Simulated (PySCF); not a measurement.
# revPBE/def2-TZVP (core potential) run of RbBr (SMILES [Br][Rb])

Aim: the vertical singlet–triplet gap of RbBr at revPBE/def2-TZVP (core potential), from 2 runs. The job is set up through a Python script.

The results are computed with PySCF 2.14.0.

4 further runs of the same task are left out: 1 that didn't finish, 3 set aside as unsound or not needed.

## Step 1: The system as given

RbBr: 2 atoms, total charge 0, spin state singlet. SMILES: `[Br][Rb]`. Geometry: the measured bond length.

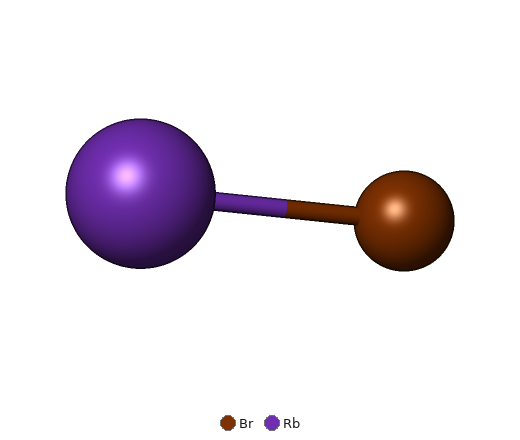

Viewed from a chosen angle; bromine brown, rubidium purple.

## Step 2: A single-point energy at revPBE/def2-TZVP (core potential)

The input, run.py:

```python
from pyscf import gto, dft

system = gto.M(
    atom=[
    ('Br', (0.000000, 0.000000, 0.000000)),
    ('Rb', (0.000000, 0.000000, 2.944744)),
],
    ecp={'Rb': 'def2-svp'},
    charge=0,
    max_memory=1860,
    basis='def2-tzvp',
    verbose=4,
)

mf = dft.RKS(system, xc='revpbe')
mf.grids.level = 5
mf.conv_tol = 1e-10
mf.kernel()
if not mf.converged:
    mf = mf.newton().run(mf.mo_coeff, mf.mo_occ)

energy = mf.e_tot
print(f'total energy: {energy:.8f} hartree')
```

Run with:

```bash
$ OMP_NUM_THREADS=1 python run.py
```

Standard output:

```text
PySCF version 2.14.0

[INPUT] num. atoms = 2
[INPUT] num. electrons = 44
[INPUT] charge = 0
[INPUT] spin (= nelec alpha-beta = 2S) = 0
[INPUT] symmetry False subgroup None
[INPUT] Mole.unit = angstrom
[INPUT] Symbol           X                Y                Z      unit          X                Y                Z       unit  Magmom
[INPUT]  1 Br     0.000000000000   0.000000000000   0.000000000000 AA    0.000000000000   0.000000000000   0.000000000000 Bohr   0.0
[INPUT]  2 Rb     0.000000000000   0.000000000000   2.944744000000 AA    0.000000000000   0.000000000000   5.564759666956 Bohr   0.0

nuclear repulsion = 56.6062182110907
number of shells = 29
number of NR pGTOs = 146
number of NR cGTOs = 81
basis = def2-tzvp
ecp = {'Rb': 'def2-svp'}

******** <class 'pyscf.dft.rks.RKS'> ********
method = RKS
initial guess = minao
damping factor = 0
level_shift factor = 0
DIIS = <class 'pyscf.scf.diis.CDIIS'>
diis_start_cycle = 1
diis_space = 8
diis_damp = 0
SCF conv_tol = 1e-10
SCF conv_tol_grad = None
SCF max_cycles = 50
direct_scf = True
direct_scf_tol = 1e-13
XC library pyscf.dft.libxc version 7.0.0
    S. Lehtola, C. Steigemann, M. J.T. Oliveira, and M. A.L. Marques.,  SoftwareX 7, 1–5 (2018)
XC functionals = revpbe
    Y. Zhang and W. Yang.,  Phys. Rev. Lett. 80, 890 (1998)
    J. P. Perdew, K. Burke, and M. Ernzerhof.,  Phys. Rev. Lett. 77, 3865 (1996)
    J. P. Perdew, K. Burke, and M. Ernzerhof.,  Phys. Rev. Lett. 78, 1396 (1997)
radial grids:
    Treutler-Ahlrichs [JCP 102, 346 (1995); DOI:10.1063/1.469408] (M4) radial grids

becke partition: Becke, JCP 88, 2547 (1988); DOI:10.1063/1.454033
pruning grids: <function nwchem_prune>
grids dens level: 5
symmetrized grids: False
atomic radii adjust function: <function treutler_atomic_radii_adjust>
small_rho_cutoff = 0
Set gradient conv threshold to 1e-05
Initial guess from minao.
tot grids = 92064
init E= -2594.33880915302
  HOMO = -0.386835230981828  LUMO = -0.179883401040506  gap/eV = 5.63145
cycle= 1 E= -2598.0668634865  delta_E= -3.73  |g|= 0.474  |ddm|= 2.38
  HOMO = -0.0861802413177613  LUMO = -0.0540613446565084  gap/eV = 0.87400
cycle= 2 E= -2598.00929786496  delta_E= 0.0576  |g|= 0.535  |ddm|= 1.68
  HOMO = -0.208076962437996  LUMO = -0.064122264389546  gap/eV = 3.91721
cycle= 3 E= -2598.12202679553  delta_E= -0.113  |g|= 0.256  |ddm|= 1.23
  HOMO = -0.172680410562024  LUMO = -0.0691841371986612  gap/eV = 2.81628
cycle= 4 E= -2598.13500180337  delta_E= -0.013  |g|= 0.0269  |ddm|= 0.271
  HOMO = -0.166129719995546  LUMO = -0.0721317545378071  gap/eV = 2.55781
cycle= 5 E= -2598.13521771873  delta_E= -0.000216  |g|= 0.00807  |ddm|= 0.0578
  HOMO = -0.165592997694158  LUMO = -0.0723676704674219  gap/eV = 2.53679
cycle= 6 E= -2598.13523421764  delta_E= -1.65e-05  |g|= 0.00229  |ddm|= 0.0111
  HOMO = -0.166016811974405  LUMO = -0.0723120208349854  gap/eV = 2.54984
cycle= 7 E= -2598.13523645944  delta_E= -2.24e-06  |g|= 0.000543  |ddm|= 0.00468
  HOMO = -0.166019019313161  LUMO = -0.0723572127498073  gap/eV = 2.54867
cycle= 8 E= -2598.13523654839  delta_E= -8.89e-08  |g|= 4.92e-05  |ddm|= 0.000636
  HOMO = -0.166033272788464  LUMO = -0.07236310319864  gap/eV = 2.54890
cycle= 9 E= -2598.1352365492  delta_E= -8.16e-10  |g|= 9.17e-06  |ddm|= 9.04e-05
  HOMO = -0.166032355611895  LUMO = -0.0723635978447845  gap/eV = 2.54886
cycle= 10 E= -2598.13523654924  delta_E= -4e-11  |g|= 1.03e-06  |ddm|= 1.53e-05
  HOMO = -0.166032606924151  LUMO = -0.0723635427994509  gap/eV = 2.54887
Extra cycle  E= -2598.13523654925  delta_E= -6.37e-12  |g|= 1.35e-06  |ddm|= 4.16e-06
converged SCF energy = -2598.13523654925
total energy: -2598.13523655 hartree
```

Run time: 5.7 s. Hardware: 1 thread of Arm Neoverse V2, shared host; peak memory 0.37 GiB.

## Step 3: The triplet at the same level

The input, calc.py:

```python
from pyscf import gto, dft

mol = gto.M(
    atom=[
    ('Br', (0.000000, 0.000000, 0.000000)),
    ('Rb', (0.000000, 0.000000, 2.944744)),
],
    max_memory=1860,
    verbose=3,
    basis='def2-tzvp',
    ecp={'Rb': 'def2-svp'},
    spin=2,
)

ks = dft.UKS(mol)
ks.xc = 'revpbe'
ks.conv_tol = 1e-10
ks.grids.level = 5
ks.kernel()
if not ks.converged:
    ks = ks.newton().run(ks.mo_coeff, ks.mo_occ)

e_tot = ks.e_tot
print('E(%s) = %.9f' % ('REVPBE', e_tot))
```

Run with:

```bash
$ OMP_NUM_THREADS=1 python calc.py
```

Standard output:

```text
WARN: HOMO -0.179883401040499 >= LUMO -0.38683523098186

WARN: HOMO -0.0570528784682457 >= LUMO -0.313779954745125

WARN: HOMO -0.0811594849685733 >= LUMO -0.286159117768974

WARN: HOMO -0.0811925763006798 >= LUMO -0.299692930272808

WARN: HOMO -0.0813958781077844 >= LUMO -0.29554892093255

WARN: HOMO -0.081393606408497 >= LUMO -0.295876112128095

WARN: HOMO -0.081252396196696 >= LUMO -0.296107220453347

WARN: HOMO -0.0812662999738762 >= LUMO -0.295840740731501

WARN: HOMO -0.0812785034998953 >= LUMO -0.295848190124684

WARN: HOMO -0.0812774354365686 >= LUMO -0.295827163330042

WARN: HOMO -0.0812780874585499 >= LUMO -0.295820873329959

WARN: HOMO -0.0812782263197676 >= LUMO -0.295820524956741

WARN: HOMO -0.0812782927618585 >= LUMO -0.29582060306665

converged SCF energy = -2597.97949024491  <S^2> = 2.0025233  2S+1 = 3.0016817
E(REVPBE) = -2597.979490245
```

Run time: 11 s. Hardware: 1 thread of Arm Neoverse V2, shared host; peak memory 0.39 GiB.

## Step 4: Summary of results

At revPBE/def2-TZVP (core potential):

| quantity | value |
| --- | --- |
| singlet: total energy | -2598.13524 Eh |
| singlet: dipole moment | 10.57 D |
| singlet: HOMO energy | -4.52 eV |
| singlet: LUMO energy | -1.97 eV |
| singlet: HOMO–LUMO gap | 2.55 eV |
| triplet: total energy | -2597.97949 Eh |
| triplet: dipole moment | 1.77 D |
| triplet: HOMO energy (highest over α and β) | -2.21 eV |
| triplet: ⟨S²⟩ | 2.003 |
| vertical energy of the triplet above the singlet | 4.238 eV |

What this shows: At this shape the triplet lies 4.24 eV (98 kcal/mol) above the singlet.
